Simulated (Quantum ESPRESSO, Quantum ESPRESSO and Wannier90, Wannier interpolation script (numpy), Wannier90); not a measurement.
**Strain and the Hall conductivities of TaN**

Aim: follow the Hall conductivities of TaN as the cell is strained.

Calculated with Quantum ESPRESSO and Wannier90; PBE, plane waves, spinors with spin–orbit coupling; Wannier interpolation.

## (1) Set-up

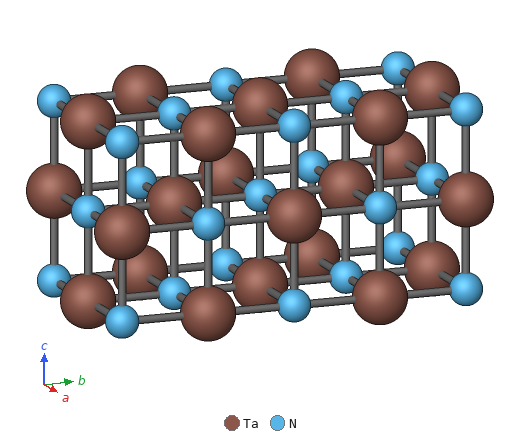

The cell as given, slightly off an axis (tantalum brown, nitrogen blue). 1×2×1 cells are drawn. This picture shows the conventional cell, with its axes. Some periodic images of atoms are drawn too.

The cell is taken from the Crystallography Open Database. 

## (2) SCF on spinors, Quantum ESPRESSO

Without spin–orbit coupling the spin Hall conductivity of a non-magnetic crystal vanishes, so the run uses two-component states. It also sets the energy scale for the windows of the Wannier step.

scf.in

```
&control
  calculation = 'scf', prefix = 'w', outdir = './tmp', pseudo_dir = './pseudo'
/
&system
  ibrav = 0, nat = 2, ntyp = 2
  ecutwfc = 71
  occupations = 'smearing', smearing = 'fd', degauss = 0.003675
  nbnd = 31
  noncolin = .true., lspinorb = .true.
/
&electrons
  conv_thr = 1e-09, mixing_beta = 0.4, mixing_mode = 'plain', electron_maxstep = 100
/
CELL_PARAMETERS angstrom
 0.00000000 2.17900000 2.17900000
 2.17900000 0.00000000 2.17900000
 2.17900000 2.17900000 0.00000000
ATOMIC_SPECIES
 Ta 1.0 Ta.upf
 N 1.0 N.upf
ATOMIC_POSITIONS crystal
 Ta 0.50000000 0.50000000 0.50000000
 N 0.00000000 0.00000000 0.00000000
K_POINTS automatic
 8 8 8 0 0 0
```

On the command line:

```
> OMP_NUM_THREADS=1 mpirun -n 4 pw.x -nk 4 -in scf.in > scf.out
```

Log:

```text
Program PWSCF v.7.5 starts
     [... lines left out ...]
     number of atoms/cell      =            2
     [... lines left out ...]
     number of electrons       =        18.00
     number of Kohn-Sham states=           31
     kinetic-energy cutoff     =      71.0000  Ry
     charge density cutoff     =     284.0000  Ry
     scf convergence threshold =      1.0E-09
     [... lines left out ...]
     48 Sym. Ops., with inversion, found
     [... lines left out ...]
     number of k points=    29  Fermi-Dirac smearing, width (Ry)=  0.0037
     [... lines left out ...]
     iteration # 10     ecut=    71.00 Ry     beta= 0.40
     [... lines left out ...]
     the Fermi energy is    22.2555 ev
!    total energy              =    -151.33262196 Ry
     estimated scf accuracy    <          4.5E-10 Ry
     smearing contrib. (-TS)   =      -0.00049774 Ry
     [... lines left out ...]
     convergence has been achieved in  10 iterations
     [... lines left out ...]
   JOB DONE.
```

Wall time 11 s (4 MPI ranks of Intel Xeon Platinum 8375C at 2.90GHz (Ice Lake), shared host).

Numbers from this step:

```yaml
fermi_energy: 22.26 eV
```

The run, held to time reversal, converged; its Fermi energy lies at 22.26 eV on this program's zero.

## (3) States on the Wannier mesh

This interface needs every point of a uniform mesh, without symmetry, and many empty states for the outer window.

nscf.in

```
&control
  calculation = 'nscf', prefix = 'w', outdir = './tmp', pseudo_dir = './pseudo', verbosity = 'low'
/
&system
  ibrav = 0, nat = 2, ntyp = 2
  ecutwfc = 71
  occupations = 'smearing', smearing = 'fd', degauss = 0.003675
  nbnd = 40
  noncolin = .true., lspinorb = .true.
  nosym = .true., noinv = .true.
/
&electrons
  conv_thr = 1e-09, mixing_beta = 0.4, mixing_mode = 'plain', electron_maxstep = 100, diago_full_acc = .true.
/
CELL_PARAMETERS angstrom
 0.00000000 2.17900000 2.17900000
 2.17900000 0.00000000 2.17900000
 2.17900000 2.17900000 0.00000000
ATOMIC_SPECIES
 Ta 1.0 Ta.upf
 N 1.0 N.upf
ATOMIC_POSITIONS crystal
 Ta 0.50000000 0.50000000 0.50000000
 N 0.00000000 0.00000000 0.00000000
K_POINTS crystal
125
 0.0000000000 0.0000000000 0.0000000000 0.00800000
 0.0000000000 0.0000000000 0.2000000000 0.00800000
 0.0000000000 0.0000000000 0.4000000000 0.00800000
 ... (the rest of the uniform mesh)
```

On the command line:

```
> OMP_NUM_THREADS=1 mpirun -n 4 pw.x -nk 4 -in nscf.in > nscf.out
```

Log:

```text
     [... lines left out ...]
Program PWSCF v.7.5 starts
     [... lines left out ...]
     number of atoms/cell      =            2
     [... lines left out ...]
     number of electrons       =        18.00
     number of Kohn-Sham states=           40
     kinetic-energy cutoff     =      71.0000  Ry
     charge density cutoff     =     284.0000  Ry
     [... lines left out ...]
     No symmetry found
     [... lines left out ...]
     number of k points=   125  Fermi-Dirac smearing, width (Ry)=  0.0037
     [... lines left out ...]
     the Fermi energy is    22.3949 ev
     (compare with:    22.2555 eV, computed in scf)
     [... lines left out ...]
```

Wall time 35 s (4 MPI ranks).

## (4) Overlaps, projections and spin matrices

Overlaps between neighbouring points give spreads and the position operator; the spin matrices serve the spin current.

pw2wan.in

```
&inputpp
  outdir = './tmp', prefix = 'w', seedname = 'w'
  write_mmn = .true., write_amn = .true., write_spn = .true., spn_formatted = .true.
/
```

On the command line:

```
> OMP_NUM_THREADS=1 mpirun -n 4 pw2wannier90.x -in pw2wan.in > pw2wannier90.out
```

Log:

```text
     [... lines left out ...]
Program PW2WANNIER v.7.5 starts
     [... lines left out ...]
```

The job ended after 12 s (4 MPI ranks; 49 s of CPU time).

## (5) Wannier90

The subspace is chosen for smoothness across the zone with the frozen states kept; with no localisation steps the functions are the projections of the trial orbitals on that subspace.

w.win

```
num_wann = 20
num_bands = 32
exclude_bands = 1-8
dis_win_max = 46.11
dis_froz_max = 25.26
dis_num_iter = 100
dis_conv_tol = 1e-7
dis_mix_ratio = 0.8
num_iter = 0
conv_tol = 1e-6
conv_window = 4
num_print_cycles = 50
guiding_centres = true
spinors = true
spn_formatted = true
write_u_matrices = true
begin projections
f=0.500000,0.500000,0.500000:s;d
f=0.000000,0.000000,0.000000:s;p
end projections
begin unit_cell_cart
ang
 0.00000000 2.17900000 2.17900000
 2.17900000 0.00000000 2.17900000
 2.17900000 2.17900000 0.00000000
end unit_cell_cart
begin atoms_frac
Ta 0.50000000 0.50000000 0.50000000
N 0.00000000 0.00000000 0.00000000
end atoms_frac
mp_grid = 5 5 5
begin kpoints
 0.0000000000 0.0000000000 0.0000000000
 0.0000000000 0.0000000000 0.2000000000
 0.0000000000 0.0000000000 0.4000000000
 ... (the rest of the uniform mesh)
end kpoints
```

On the command line:

```
> OMP_NUM_THREADS=1 mpirun -n 4 wannier90.x w > wannier90.out
```

Log:

```text
[excerpt: banners, tables of k-points and intermediate centres left out]
                                    SYSTEM
                                    ------
                              Lattice Vectors (Ang)
                    a_1     0.000000   2.179000   2.179000
                    a_2     2.179000   0.000000   2.179000
                    a_3     2.179000   2.179000   0.000000
                   Unit Cell Volume:      20.69196  (Ang^3)
                        Reciprocal-Space Vectors (Ang^-1)
                    b_1    -1.441759   1.441759   1.441759
[...]
 All done: wannier90 exiting
```

Read from the output:

* gauge-invariant spread: 20.69 Å²
* diagonal spread: 7.37e-4 Å²
* off-diagonal spread: 3.863 Å²
* total spread: 24.55 Å²

Interpolated by postw90 (geninterp) along a path through the zone, the model misses the run's bands near the Fermi energy by 75 meV r.m.s. (424 meV at most).

## (6) Sums over the zone

The spin Berry curvature peaks sharply where spin–orbit coupling splits states near the Fermi energy, so the sum is repeated on finer meshes, and a temperature smooths the occupation step.

A script takes Wannier90's subspace and gauge as they are, with no iterations of its own, and reads the exact spin matrices. Pairs of states closer than 0.02 eV are damped in the spin and orbital sums (the key broadening serves the optics alone). Meshes are rounded to multiples of the Wannier mesh, and the results are averaged over the point group, which imposes its zeros and equalities. 

berry.in

```
seed = w
model = wannier90
reduce_mesh = true
fermi_energy = 22.25553
temperature = 300
threads = 4
electrons = 10
meshes = 40 40 40  85 85 85  125 125 125
outer_window = 2.94 46.11
frozen_window = 2.94 25.26
broadening = 0.1
```

On the command line:

```
> python berry.py berry.in
```

Log:

```text
Wannier interpolation of Berry-phase quantities

 bands 32, functions 20, k-points 125 (5 5 5), neighbours 8
 states in the outer window: 22 to 30; frozen: 12 to 20
 subspace: Omega_I = 20.6853 A^2 [...]; least singular value of the projections 2.14e-01; [...]; share on the trial orbitals 0.9790
 total spread 24.5492 A^2
   n      centre (A)                     spread (A^2)
   1    2.1790    2.1790    2.1790     2.4748
   2    2.1790    2.1790    2.1790     2.4748
   3    2.1790    2.1790    2.1790     1.0261
   4    2.1790    2.1790    2.1790     1.0261
   5    2.1790    2.1790    2.1790     1.5510
   6    2.1790    2.1790    2.1790     1.5510
[...]
sums are averaged over 96 operations of the point group (48 with time reversal)
 Fermi level of the model for 10 electrons at 300 K: 22.2441 eV (-11 meV from the typed one)
 model ready after 4 s

 anomalous Hall conductivity at the Fermi level (S/cm)
   mesh            T = 0: yz          zx          xy    |  T: yz          zx          xy       seconds   points summed
   40   40   40          0.0         0.0         0.0  |         0.0         0.0         0.0      17.6     64000
   85   85   85          0.0         0.0         0.0  |         0.0         0.0         0.0       6.7     20625
  125  125  125          0.0         0.0         0.0  |         0.0         0.0         0.0      19.8     56875
 mesh 40 40 40: spin Hall z:xy x:yz y:zx    -290.1    -290.1    -290.1; orbital     401.2     401.2     401.2; Nernst   0.000   0.000   0.000
 mesh 85 85 85: spin Hall z:xy x:yz y:zx    -304.3    -304.3    -304.3; orbital     403.4     403.4     403.4; Nernst   0.000   0.000   0.000
 mesh 125 125 125: spin Hall z:xy x:yz y:zx    -301.1    -301.1    -301.1; orbital     402.3     402.3     402.3; Nernst   0.000   0.000   0.000
 largest part removed by the averaging on the shifted mesh 40 40 40 (noise of model and mesh): ahc 0, shc 7, ohc 11

 at the Fermi level, T = 300 K: states below 10.000, density of states 0.729 /eV a cell
[...]
plasma energies xx yy zz (eV):   10.523   10.523   10.523
[...]
spin Hall conductivity ((hbar/e) S/cm); rows current, columns field
   x         0.0        0.0        0.0
             0.0        0.0     -301.1
             0.0      301.1        0.0
   y         0.0        0.0      301.1
             0.0        0.0        0.0
          -301.1        0.0        0.0
   z         0.0     -301.1        0.0
           301.1        0.0        0.0
             0.0        0.0        0.0
 orbital (atom-centred) Hall conductivity ((hbar/e) S/cm); rows current, columns field
   x         0.0        0.0        0.0
             0.0        0.0      402.3
             0.0     -402.3        0.0
   y         0.0        0.0     -402.3
             0.0        0.0        0.0
           402.3        0.0        0.0
   z         0.0      402.3        0.0
          -402.3        0.0        0.0
             0.0        0.0        0.0
[...]
done after 48 s
```

Run time: 49 s. Hardware: 4 threads; peak memory 0.24 GiB; 3.1 min of CPU time.

The model misses the run's bands near the Fermi energy by more than 50 meV r.m.s. or 400 meV, so its sums are not taken as properties.

This step gave:

```yaml
least_singular_value_of_the_projections: 0.2141
miss_along_the_path_near_the_fermi_energy_r_m_s: 0.0748 eV
miss_along_the_path_near_the_fermi_energy_largest: 0.4236 eV
```

## (7) The state with spin–orbit coupling, Quantum ESPRESSO

The cell is changed (axial strain -0.040, counted from the unstrained cell), and the chain is run anew.

The cell differs from the one that the last finished run ended in (a 3.082 → 3.053 Å, b 3.082 → 3.053 Å, c 3.082 → 3.145 Å, α 60.0 → 59.0°, β 60.0 → 59.0°, γ 60.0 → 62.0°).

Edit scf.in of step 2 so:

```diff
@@ -14,5 +14,5 @@
 CELL_PARAMETERS angstrom
- 0.00000000 2.17900000 2.17900000
- 2.17900000 0.00000000 2.17900000
- 2.17900000 2.17900000 0.00000000
+ 0.00000000 2.22393256 2.09184000
+ 2.22393256 0.00000000 2.09184000
+ 2.22393256 2.22393256 0.00000000
 ATOMIC_SPECIES
```

On the command line:

```
> OMP_NUM_THREADS=1 mpirun -n 4 pw.x -nk 4 -in scf.in > scf.out
```

Log:

```text
     [... lines left out ...]
Program PWSCF v.7.5 starts
     [... lines left out ...]
     number of atoms/cell      =            2
     [... lines left out ...]
     number of electrons       =        18.00
     number of Kohn-Sham states=           31
     kinetic-energy cutoff     =      71.0000  Ry
     charge density cutoff     =     284.0000  Ry
     scf convergence threshold =      1.0E-09
     [... lines left out ...]
     16 Sym. Ops., with inversion, found
     [... lines left out ...]
     number of k points=    59  Fermi-Dirac smearing, width (Ry)=  0.0037
     [... lines left out ...]
     iteration #  9     ecut=    71.00 Ry     beta= 0.40
     [... lines left out ...]
     the Fermi energy is    22.2202 ev
!    total energy              =    -151.32486647 Ry
     estimated scf accuracy    <          4.7E-10 Ry
     smearing contrib. (-TS)   =      -0.00068887 Ry
     [... lines left out ...]
     convergence has been achieved in   9 iterations
     [... lines left out ...]
```

Run time: 22 s. Hardware: 4 MPI ranks; 85 s of CPU time.

This step gave:

```yaml
fermi_energy: 22.22 eV
```

The run, held to time reversal, converged; its Fermi energy lies at 22.22 eV on this program's zero.

## (8) Wannier90

Wannier90 is run for this member, with no localisation steps.

Edit w.win of step 5 so:

```diff
@@ -3,4 +3,4 @@
 exclude_bands = 1-8
-dis_win_max = 46.11
-dis_froz_max = 25.26
+dis_win_max = 45.51
+dis_froz_max = 25.22
 dis_num_iter = 100
@@ -22,5 +22,5 @@
 ang
- 0.00000000 2.17900000 2.17900000
- 2.17900000 0.00000000 2.17900000
- 2.17900000 2.17900000 0.00000000
+ 0.00000000 2.22393256 2.09184000
+ 2.22393256 0.00000000 2.09184000
+ 2.22393256 2.22393256 0.00000000
 end unit_cell_cart
```

On the command line:

```
> OMP_NUM_THREADS=1 mpirun -n 4 wannier90.x w > wannier90.out
```

Log:

```text
[excerpt: banners, tables of k-points and intermediate centres left out]
                                    SYSTEM
                                    ------
                              Lattice Vectors (Ang)
                    a_1     0.000000   2.223933   2.091840
                    a_2     2.223933   0.000000   2.091840
                    a_3     2.223933   2.223933   0.000000
                   Unit Cell Volume:      20.69196  (Ang^3)
                        Reciprocal-Space Vectors (Ang^-1)
                    b_1    -1.412629   1.412629   1.501832
[...]
 All done: wannier90 exiting
```

Numbers from this step:

- gauge-invariant spread: 20.67 Å²
- diagonal spread: 0.001224 Å²
- off-diagonal spread: 3.915 Å²
- total spread: 24.59 Å²

Interpolated by postw90 (geninterp) along a path through the zone, the model misses the run's bands near the Fermi energy by 70 meV r.m.s. (307 meV at most).

## (9) Interpolation on dense meshes

The same sums are made on Wannier90's model.

berry.in

```
seed = w
model = wannier90
reduce_mesh = true
fermi_energy = 22.22025
temperature = 300
threads = 4
electrons = 10
meshes = 30 30 30  65 65 65  100 100 100
outer_window = 2.92 45.51
frozen_window = 2.92 25.22
broadening = 0.1
```

On the command line:

```
> python berry.py berry.in
```

Log:

```text
Wannier interpolation of Berry-phase quantities

 bands 32, functions 20, k-points 125 (5 5 5), neighbours 12
 states in the outer window: 22 to 30; frozen: 12 to 20
 subspace: Omega_I = 20.6712 A^2 [...]; least singular value of the projections 2.13e-01; [...]; share on the trial orbitals 0.9786
 total spread 24.5879 A^2
   n      centre (A)                     spread (A^2)
   1    2.2239    2.2239    2.0918     2.4917
   2    2.2239    2.2239    2.0918     2.4917
   3    2.2239    2.2239    2.0918     1.0120
   4    2.2239    2.2239    2.0918     1.0120
   5    2.2239    2.2239    2.0918     1.5486
   6    2.2239    2.2239    2.0918     1.5486
[...]
sums are averaged over 32 operations of the point group (16 with time reversal)
 Fermi level of the model for 10 electrons at 300 K: 22.2364 eV (+16 meV from the typed one)
 model ready after 5 s

 anomalous Hall conductivity at the Fermi level (S/cm)
   mesh            T = 0: yz          zx          xy    |  T: yz          zx          xy       seconds   points summed
   30   30   30          0.0         0.0         0.0  |         0.0         0.0         0.0       7.7     27000
   65   65   65          0.0         0.0         0.0  |         0.0         0.0         0.0      11.2     24500
  100  100  100          0.0         0.0         0.0  |         0.0         0.0         0.0      27.4     80125
 mesh 30 30 30: spin Hall z:xy x:yz y:zx    -547.6    -312.7    -286.5; orbital     415.8     909.8     -95.3; Nernst   0.000   0.000   0.000
 mesh 65 65 65: spin Hall z:xy x:yz y:zx    -539.0    -301.2    -279.2; orbital     416.5     914.6     -97.3; Nernst   0.000   0.000   0.000
 mesh 100 100 100: spin Hall z:xy x:yz y:zx    -540.2    -302.2    -278.8; orbital     431.4     913.0    -113.8; Nernst   0.000   0.000   0.000
 largest part removed by the averaging on the shifted mesh 30 30 30 (noise of model and mesh): ahc 0, shc 21, ohc 58

 at the Fermi level, T = 300 K: states below 9.999, density of states 0.781 /eV a cell
[...]
plasma energies xx yy zz (eV):   10.314   10.314   11.803
[...]
spin Hall conductivity ((hbar/e) S/cm); rows current, columns field
   x         0.0        0.0        0.0
             0.0        0.0     -302.2
             0.0      278.8        0.0
   y         0.0        0.0      302.2
             0.0        0.0        0.0
          -278.8        0.0        0.0
   z         0.0     -540.2        0.0
           540.2        0.0        0.0
             0.0        0.0        0.0
 orbital (atom-centred) Hall conductivity ((hbar/e) S/cm); rows current, columns field
   x         0.0        0.0        0.0
             0.0        0.0      913.0
             0.0      113.8        0.0
   y         0.0        0.0     -913.0
             0.0        0.0        0.0
          -113.8        0.0        0.0
   z         0.0      431.4        0.0
          -431.4        0.0        0.0
             0.0        0.0        0.0
[...]
done after 51 s
```

The job ended after 52 s (4 threads; peak memory 0.23 GiB).

The model misses the run's bands near the Fermi energy by more than 50 meV r.m.s. or 400 meV, so its sums are not taken as properties.

Numbers from this step:

| Property | Result |
| --- | --- |
| least singular value of the projections | 0.2130 |
| miss along the path near the Fermi energy, r.m.s. | 0.07 eV |
| miss along the path near the Fermi energy, largest | 0.3074 eV |

## (10) Results

* comparison: none obtained

Fewer than two runs gave values that stand (unstrained: the model missed its limits, axial strain -0.040: the model missed its limits, axial strain -0.020: the model missed its limits, axial strain +0.020: the model missed its limits and axial strain +0.040: the model missed its limits), so the series gives no comparison.

[Logs and program files are shortened in this print: banners, set-up blocks, solver, clock and traceback lines can be left out without a mark of their own.]

[Logs are printed without paths, hosts, clocks, repeated set-up lines and the standing remarks that a program may print on its own settings, such as how far it seeks lower states.]

[Hosts, paths, dates, database ids (printed as entryN), source tags and the programs' standing remarks are cut or masked in the printed files.]

[Where a cell is said to come from a database of computed structures, the database is the Materials Project.]

[Lattice constants of own cells that a recipe calls measured were typed without a cited source.]
